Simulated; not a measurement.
# A sum rule for BeS

BeS, cubic, space group F4̄3m (No. 216), with a = 4.850 Å. The run used PBE, for independent particles, on a mesh of 11 × 11 × 11 k-points, with Gaussian lines of 0.25 eV full width.

All transitions between bands add to the electrons' share of the dielectric constant, ε∞, each weighted by the inverse of its energy.

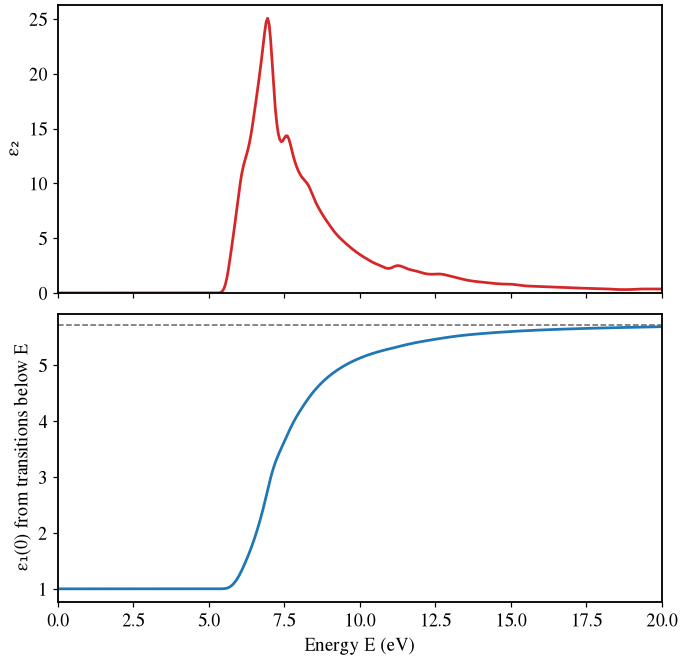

The lower curve adds up the transitions by ε₁(0) = 1 + (2/π) ∫ ε₂(E)/E dE, from zero to the energy on the axis. The dashed line marks where the run's own curve of ε₁ starts, 5.72. Half of what exceeds 1 is reached at 7.3 eV; transitions above 10 eV add 0.60. The integral ends at 5.69, within one per cent of that line. Weighted with E instead of 1/E, the same integral counts electrons: up to 20 eV it comes to 6.5 electrons for each BeS.

Local fields, left out here, as a rule lower ε∞. The attraction between electron and hole is left out; it would move strength to lower energies. PBE as a rule gives too small a gap, and with it too large a dielectric constant.

Values given without a source come from calculations.

The run (SCF and optical response, PBE, BeS, 2 atoms, k-mesh 8×8×8, cutoff 420 eV, dense mesh 11×11×11) took 9.3 s on 2 threads of Arm Neoverse V1, shared host.
